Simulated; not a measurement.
# Travelling and decaying states in In₂S₃

In₂S₃, monoclinic, space group Cc (No. 9), a = 6.911 Å, b = 11.957 Å, c = 6.862 Å and β = 109.3°. The states were computed for this cell by PBE. Shown are waves along the normal of the (001) plane, without any component across it: on the right those that travel, on the left how fast the others decay. Energies count from the highest filled level.

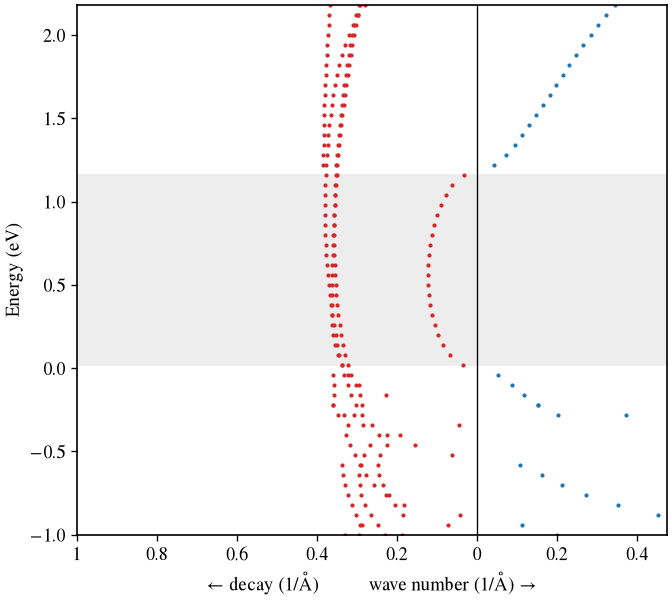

In the shaded range no wave travels along this direction; there every state dies off. The slowest one falls off by a factor e over 8.2 Å where it decays the fastest, 0.5 eV above the lower edge of that range. The chance to tunnel goes with the square of the amplitude: a layer 1.5 nm thick passes of the order of exp(−2 × 0.12 × 15) = 0.03 of the waves at that energy. PBE makes the gap too small as a rule, and with it the decay. The structure is taken as given: this run doesn't tell whether it is the form that the compound takes at room conditions.

Measured cost: 10 min on 2 threads of Arm Neoverse N1, overloaded host (SCF and transmission, PBE, In2S3, 10 atoms, k-mesh 4×4×4, cutoff 420 eV).
